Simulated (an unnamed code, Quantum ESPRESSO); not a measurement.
## LiCl (P6_3mc): zone-centre phonons

Which modes does LiCl (P6_3mc) have at the zone centre?

Method: DFT LDA, scalar-relativistic, plane waves, GBRV ultrasoft pseudopotentials, in Quantum ESPRESSO 7.5.

## 1. Starting point

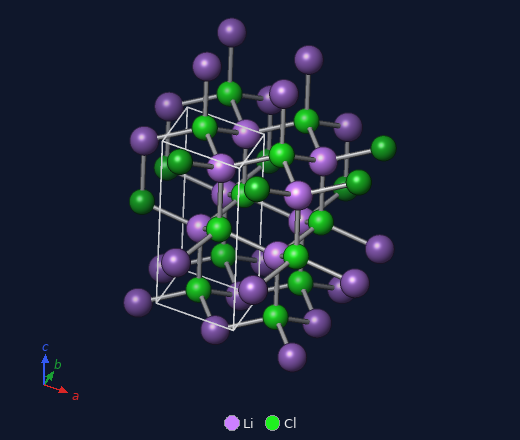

The starting structure, seen slightly off an axis (lithium purple, chlorine green). 2×2×1 cells are drawn. Some periodic images of atoms are drawn too.

As a file:

```cif
data_structure
_symmetry_space_group_name_H-M 'P6_3mc'
_symmetry_Int_Tables_number 186
_cell_length_a 3.9249
_cell_length_b 3.9249
_cell_length_c 6.3572
_cell_angle_alpha 90.000
_cell_angle_beta 90.000
_cell_angle_gamma 120.000
_cell_volume 84.81
loop_
_atom_site_label
_atom_site_type_symbol
_atom_site_symmetry_multiplicity
_atom_site_Wyckoff_symbol
_atom_site_fract_x
_atom_site_fract_y
_atom_site_fract_z
_atom_site_occupancy
Li1 Li 2 b 0.66667 0.33333 0.87602 1
Cl1 Cl 2 b 0.66667 0.33333 0.49898 1
```

## 2. A first look

Before anything dear is run, a loose run with smearing shows whether this is a metal and how far the cell is from rest.

probe.in

```
&CONTROL
  calculation = 'scf'
  prefix      = 'x'
  outdir      = './tmp'
  pseudo_dir  = './pseudo'
  tprnfor     = .true.
  tstress     = .true.
  verbosity   = 'high'
/
&SYSTEM
  ibrav       = 0
  nat         = 4
  ntyp        = 2
  ecutwfc     = 45.0
  ecutrho     = 270.0
  occupations = 'smearing'
  smearing    = 'gaussian'
  degauss     = 0.01
/
&ELECTRONS
  conv_thr         = 1.0d-07
  mixing_beta      = 0.7
  electron_maxstep = 100
/
ATOMIC_SPECIES
 Li      6.9400  Li.upf
 Cl     35.4500  Cl.upf
CELL_PARAMETERS angstrom
     3.924882210    0.000000000    0.000000000
    -1.962441100    3.399047700    0.000000000
     0.000000000    0.000000000    6.357161000
ATOMIC_POSITIONS crystal
 Li     0.666666670   0.333333330   0.876017000
 Li     0.333333330   0.666666670   0.376017000
 Cl     0.666666670   0.333333330   0.498984000
 Cl     0.333333330   0.666666670   0.998984000
K_POINTS automatic
 6 6 4 0 0 0
```

Started as:

```console
OMP_NUM_THREADS=1 mpirun -n 4 pw.x -nk 4 -in probe.in > probe.out
```

Log:

```text
[banners, grids, parts of the stress and lines that vanish by symmetry left out]
Program PWSCF v.7.5
     Message from routine setup:
     using ibrav=0 with symmetry is DISCOURAGED, use correct ibrav instead
[...]
kinetic-energy cutoff     =      45.0000  Ry
     charge density cutoff     =     270.0000  Ry
     scf convergence threshold =      1.0E-07
[...]
Exchange-correlation=  SLA  PZ   NOGX NOGC
                           (   1   1   0   0   0   0   0)
[...]
12 Sym. Ops. (no inversion) found ( 6 have fractional translation)
[...]
(     0          1          0      )
                  (     0          0          1      )
[...]
(  0.0000000  1.0000000  0.0000000 )
                  (  0.0000000  0.0000000  1.0000000 )
[...]
(     0         -1          0      )       (  0.0000000 )
[...]
( -0.8660254 -0.5000000  0.0000000 )
                  (  0.0000000  0.0000000  1.0000000 )
[...]
number of k points=    21  Gaussian smearing, width (Ry)=  0.0100
[...]
c_bands:  1 eigenvalues not converged
[...]
End of self-consistent calculation
[...]
the Fermi energy is     4.2035 ev
!    total energy              =     -95.70329469 Ry
[...]
convergence has been achieved in   6 iterations
[...]
atom    1 type  1   force =     0.00000000    0.00000000    0.00060506
     atom    2 type  1   force =     0.00000000    0.00000000    0.00060506
     atom    3 type  2   force =    -0.00000000   -0.00000000   -0.00060506
     atom    4 type  2   force =     0.00000000   -0.00000000   -0.00060506
[...]
Total force =     0.001210     Total SCF correction =     0.000028
[...]
total   stress  (Ry/bohr**3)                   (kbar)     P=      -27.30
[...]
XML data file, charge density, pseudopotentials, collected wavefunctions

   JOB DONE.
```

Elapsed: 4.2 s, on 4 MPI ranks of Arm Neoverse V2, shared host; 17 s of CPU time.

Read from the output:

```
volume per atom   : 21.20 Å³
pressure          : -2.730 GPa
gap on the k-mesh : 5.514 eV
```

A gap of 5.5 eV opens on this mesh, so the crystal is taken as an insulator; the start stands at -2.7 GPa.

## 3. Relaxation

The harmonic expansion starts where the forces on the atoms vanish, and stress shifts the frequencies, so cell and atoms are relaxed with tight thresholds.

relax.in

```
&CONTROL
  calculation   = 'vc-relax'
  prefix        = 'x'
  outdir        = './tmp'
  pseudo_dir    = './pseudo'
  tprnfor       = .true.
  tstress       = .true.
  forc_conv_thr = 2.0d-05
  etot_conv_thr = 1.0d-07
  nstep         = 40
/
&SYSTEM
  ibrav       = 0
  nat         = 4
  ntyp        = 2
  ecutwfc     = 45.0
  ecutrho     = 270.0
  occupations = 'fixed'
  nbnd        = 12
/
&ELECTRONS
  conv_thr         = 1.0d-11
  mixing_beta      = 0.7
  electron_maxstep = 100
/
&IONS
/
&CELL
  press_conv_thr = 0.1
/
ATOMIC_SPECIES
 Li      6.9400  Li.upf
 Cl     35.4500  Cl.upf
CELL_PARAMETERS angstrom
     3.924882210    0.000000000    0.000000000
    -1.962441100    3.399047700    0.000000000
     0.000000000    0.000000000    6.357161000
ATOMIC_POSITIONS crystal
 Li     0.666666670   0.333333330   0.876017000
 Li     0.333333330   0.666666670   0.376017000
 Cl     0.666666670   0.333333330   0.498984000
 Cl     0.333333330   0.666666670   0.998984000
K_POINTS automatic
 6 6 4 0 0 0
```

Started as:

```console
OMP_NUM_THREADS=1 mpirun -n 4 pw.x -nk 4 -in relax.in > relax.out
```

Log:

```text
[banners, grids, parts of the stress and lines that vanish by symmetry left out]
[banner, memory and clock lines left out]
Program PWSCF v.7.5

[...]
kinetic-energy cutoff     =      45.0000  Ry
     charge density cutoff     =     270.0000  Ry
     scf convergence threshold =      1.0E-11
[...]
energy convergence thresh.=      1.0E-07
     force convergence thresh. =      2.0E-05
     press convergence thresh. =      1.0E-01
     Exchange-correlation=  SLA  PZ   NOGX NOGC
                           (   1   1   0   0   0   0   0)
[...]
12 Sym. Ops. (no inversion) found ( 6 have fractional translation)
[...]
number of k points=    21
[...]
End of self-consistent calculation
[...]
highest occupied, lowest unoccupied level (ev):    -0.6963    4.8179
!    total energy              =     -95.70329465 Ry
[...]
convergence has been achieved in  10 iterations
[...]
atom    1 type  1   force =     0.00000000   -0.00000000    0.00060937
     atom    2 type  1   force =    -0.00000000   -0.00000000    0.00060937
     atom    3 type  2   force =     0.00000000   -0.00000000   -0.00060937
     atom    4 type  2   force =     0.00000000    0.00000000   -0.00060937
     Total force =     0.001219     Total SCF correction =     0.000001
[...]
total   stress  (Ry/bohr**3)                   (kbar)     P=      -27.29
[...]
number of bfgs steps    =   0
[...]
CELL_PARAMETERS (angstrom)
[...]
ATOMIC_POSITIONS (crystal)
Li               0.6666666700        0.3333333300        0.8760677249
Li               0.3333333300        0.6666666700        0.3760677249
Cl               0.6666666700        0.3333333300        0.4989332751
Cl               0.3333333300        0.6666666700        0.9989332751
[...]
New effective cutoffs (rho, wfc):  272.49   45.43
[...]
End of self-consistent calculation
[...]
highest occupied, lowest unoccupied level (ev):    -0.6052    4.9537
!    total energy              =     -95.70469299 Ry
[...]
convergence has been achieved in   7 iterations
[...]
atom    1 type  1   force =    -0.00000000    0.00000000    0.00060514
     atom    2 type  1   force =    -0.00000000   -0.00000000    0.00060514
     atom    3 type  2   force =     0.00000000    0.00000000   -0.00060514
     atom    4 type  2   force =    -0.00000000   -0.00000000   -0.00060514
     Total force =     0.001210     Total SCF correction =     0.000000
[...]
total   stress  (Ry/bohr**3)                   (kbar)     P=      -24.74
[...]
number of bfgs steps    =   1
[...]
WARNING: bfgs curvature condition failed, Theta= 0.890
[...]
CELL_PARAMETERS (angstrom)
[...]
ATOMIC_POSITIONS (crystal)
[...]
New effective cutoffs (rho, wfc):  276.31   46.10
[...]
End of self-consistent calculation
[...]
highest occupied, lowest unoccupied level (ev):    -0.4648    5.1626
!    total energy              =     -95.70649746 Ry
[...]
convergence has been achieved in   7 iterations
[...]
atom    1 type  1   force =     0.00000000    0.00000000    0.00059635
     atom    2 type  1   force =     0.00000000    0.00000000    0.00059635
     atom    3 type  2   force =     0.00000000   -0.00000000   -0.00059635
     atom    4 type  2   force =    -0.00000000   -0.00000000   -0.00059635
     Total force =     0.001193     Total SCF correction =     0.000000
[...]
number of bfgs steps    =  12
[...]
highest occupied, lowest unoccupied level (ev):     0.1807    6.0336
!    total energy              =     -95.70978869 Ry
[...]
convergence has been achieved in   6 iterations
[...]
Total force =     0.000238     Total SCF correction =     0.000000
[...]
total   stress  (Ry/bohr**3)                   (kbar)     P=        0.08
[...]
number of bfgs steps    =  13
[...]
highest occupied, lowest unoccupied level (ev):     0.1782    6.0295
!    total energy              =     -95.70978892 Ry
[...]
convergence has been achieved in   6 iterations
[...]
Total force =     0.000143     Total SCF correction =     0.000001
[...]
total   stress  (Ry/bohr**3)                   (kbar)     P=       -0.03
[...]
number of bfgs steps    =  14
[...]
New effective cutoffs (rho, wfc):  298.66   49.85
[...]
highest occupied, lowest unoccupied level (ev):     0.1771    6.0286
!    total energy              =     -95.70978898 Ry
[...]
convergence has been achieved in   5 iterations
[...]
Total force =     0.000071     Total SCF correction =     0.000000
[...]
total   stress  (Ry/bohr**3)                   (kbar)     P=       -0.05
[...]
number of bfgs steps    =  15
[...]
CELL_PARAMETERS (angstrom)
[...]
ATOMIC_POSITIONS (crystal)
[...]
New effective cutoffs (rho, wfc):  298.66   49.85
[...]
End of self-consistent calculation
[...]
highest occupied, lowest unoccupied level (ev):     0.1770    6.0292
!    total energy              =     -95.70978901 Ry
[...]
convergence has been achieved in   5 iterations
[...]
atom    1 type  1   force =     0.00000000   -0.00000000   -0.00000750
     atom    2 type  1   force =    -0.00000000   -0.00000000   -0.00000750
     atom    3 type  2   force =     0.00000000   -0.00000000    0.00000750
     atom    4 type  2   force =     0.00000000   -0.00000000    0.00000750
     Total force =     0.000015     Total SCF correction =     0.000001
[...]
total   stress  (Ry/bohr**3)                   (kbar)     P=       -0.04
[...]
bfgs converged in  17 scf cycles and  16 bfgs steps
[...]
End of BFGS Geometry Optimization
     Final enthalpy           =     -95.7097890128 Ry
     File ./tmp/x.bfgs deleted, as requested
[...]
CELL_PARAMETERS (angstrom)
[...]
ATOMIC_POSITIONS (crystal)
[...]
Cl               0.6666666700        0.3333333300        0.4960184082
Cl               0.3333333300        0.6666666700        0.9960184082
[...]
Final scf calculation at the relaxed structure.
[...]
kinetic-energy cutoff     =      45.0000  Ry
     charge density cutoff     =     270.0000  Ry
     scf convergence threshold =      1.0E-13
[...]
press convergence thresh. =      1.0E-01
     Exchange-correlation=  SLA  PZ   NOGX NOGC
                           (   1   1   0   0   0   0   0)
[...]
12 Sym. Ops. (no inversion) found ( 6 have fractional translation)
[...]
number of k points=    21
[...]
c_bands:  1 eigenvalues not converged
[...]
End of self-consistent calculation
[...]
highest occupied, lowest unoccupied level (ev):     0.1770    6.0293
!    total energy              =     -95.70972128 Ry
[...]
convergence has been achieved in  10 iterations
[...]
atom    1 type  1   force =     0.00000000    0.00000000   -0.00000275
     atom    2 type  1   force =    -0.00000000   -0.00000000   -0.00000275
     atom    3 type  2   force =    -0.00000000   -0.00000000    0.00000275
     atom    4 type  2   force =    -0.00000000    0.00000000    0.00000275
     Total force =     0.000006     Total SCF correction =     0.000000
[...]
total   stress  (Ry/bohr**3)                   (kbar)     P=        0.01
[...]
XML data file, charge density, pseudopotentials, collected wavefunctions
```

The job ended after 57 s (4 MPI ranks).

Step by step:

```tsv
step	energy less that of the first step (eV)	largest force (eV/Å)	pressure (GPa)	volume (Å³)
1	0.0000	0.0157	-2.73	84.81
2	-0.0190	0.0156	-2.47	83.64
3	-0.0436	0.0153	-2.06	81.90
4	-0.0707	0.0148	-1.35	79.35
5	-0.0875	0.0142	-0.06	75.66
6	-0.0876	0.0137	0.01	75.48
7	-0.0876	0.0130	0.03	75.44
8	-0.0877	0.0121	0.04	75.41
9	-0.0878	0.0106	0.05	75.39
10	-0.0879	0.0083	0.06	75.37
11	-0.0881	0.0050	0.05	75.37
12	-0.0883	0.0007	0.04	75.40
13	-0.0884	0.0033	0.02	75.45
14	-0.0884	0.0031	0.01	75.47
15	-0.0884	0.0018	0.00	75.50
16	-0.0884	0.0009	-0.01	75.51
17	-0.0884	0.0002	0.00	75.50
18	-0.0874	0.0001	0.00	75.50
```

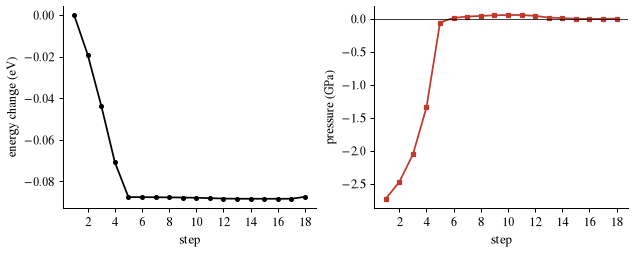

Energy and pressure along the relaxation.

```tsv
conventional cell, symmetrised	before	after	change
a (Å)	3.925	3.800	-3.2 %
b (Å)	3.925	3.800	-3.2 %
c (Å)	6.357	6.037	-5.0 %
volume (Å³/atom)	21.20	18.88	-11.0 %
```

The atoms that moved most (Å, as changes of fractional coordinates times the final cell):

```tsv
atom	dx	dy	dz	length
Li2	0.000	0.000	0.018	0.018
Cl4	0.000	0.000	-0.018	0.018
Cl3	0.000	0.000	-0.018	0.018
Li1	0.000	0.000	0.018	0.018
```

Final coordinates:

```xyz
4
Lattice="3.8002 0.0000 0.0000 -1.9001 3.2911 0.0000 0.0000 0.0000 6.0369" Properties=species:S:1:pos:R:3 pbc="T T T"
Li    1.9001    1.0970    5.3063
Li    0.0000    2.1940    2.2879
Cl    1.9001    1.0970    2.9944
Cl    0.0000    2.1940    6.0129
```

The last row of the table of steps is pw.x's closing run on a basis chosen anew for the final cell, so its energy can jump.

This step gave:

```yaml
volume_per_atom: 18.88 Å³
pressure: 0.001 GPa
gap_on_the_k_mesh: 5.852 eV
```

The volume changes by -11.0 % from the cell with which this run began.

## 4. Ground state

The response is built on this ground state, so it is converged far tighter than an energy would need. With a gap, occupations are fixed, which also allows the response to an electric field.

scf.in

```
&CONTROL
  calculation = 'scf'
  prefix      = 'x'
  outdir      = './tmp'
  pseudo_dir  = './pseudo'
  tprnfor     = .true.
  tstress     = .true.
/
&SYSTEM
  ibrav       = 0
  nat         = 4
  ntyp        = 2
  ecutwfc     = 45.0
  ecutrho     = 270.0
  occupations = 'fixed'
  nbnd        = 12
/
&ELECTRONS
  conv_thr         = 1.0d-12
  mixing_beta      = 0.7
  electron_maxstep = 100
/
ATOMIC_SPECIES
 Li      6.9400  Li.upf
 Cl     35.4500  Cl.upf
CELL_PARAMETERS angstrom
     3.800186527    0.000000000    0.000000000
    -1.900093261    3.291058073    0.000000000
     0.000000000    0.000000000    6.036912682
ATOMIC_POSITIONS crystal
 Li     0.666666667   0.333333333   0.878982592
 Li     0.333333333   0.666666667   0.378982592
 Cl     0.666666667   0.333333333   0.496018408
 Cl     0.333333333   0.666666667   0.996018408
K_POINTS automatic
 6 6 4 0 0 0
```

Started as:

```console
OMP_NUM_THREADS=1 mpirun -n 4 pw.x -nk 4 -in scf.in > scf.out
```

Log:

```text
[banners, grids, parts of the stress and lines that vanish by symmetry left out]
[banner, memory and clock lines left out]
Program PWSCF v.7.5

[...]
kinetic-energy cutoff     =      45.0000  Ry
     charge density cutoff     =     270.0000  Ry
     scf convergence threshold =      1.0E-12
[...]
Exchange-correlation=  SLA  PZ   NOGX NOGC
                           (   1   1   0   0   0   0   0)
[...]
12 Sym. Ops. (no inversion) found ( 6 have fractional translation)
[...]
number of k points=    21
[...]
End of self-consistent calculation
[...]
highest occupied, lowest unoccupied level (ev):     0.1770    6.0293
!    total energy              =     -95.70972129 Ry
[...]
convergence has been achieved in  11 iterations
[...]
atom    1 type  1   force =     0.00000000    0.00000000   -0.00000252
     atom    2 type  1   force =    -0.00000000   -0.00000000   -0.00000252
     atom    3 type  2   force =    -0.00000000   -0.00000000    0.00000252
     atom    4 type  2   force =     0.00000000   -0.00000000    0.00000252
     Total force =     0.000005     Total SCF correction =     0.000002
[...]
total   stress  (Ry/bohr**3)                   (kbar)     P=        0.01
[...]
XML data file, charge density, pseudopotentials, collected wavefunctions
```

It took 5.5 s on 4 MPI ranks.

The cell stands at 0.001 GPa, close enough for phonons.

(Continued in part 2 of 3.)

[Host names and launcher messages were left out of these logs when they were recorded.]

[Logs are printed without paths, hosts, clocks, repeated set-up lines and the standing remarks that a program may print on its own settings, such as how far it seeks lower states.]

[Hosts, paths, dates, database ids (printed as entryN), source tags and the programs' standing remarks are cut or masked in the printed files.]
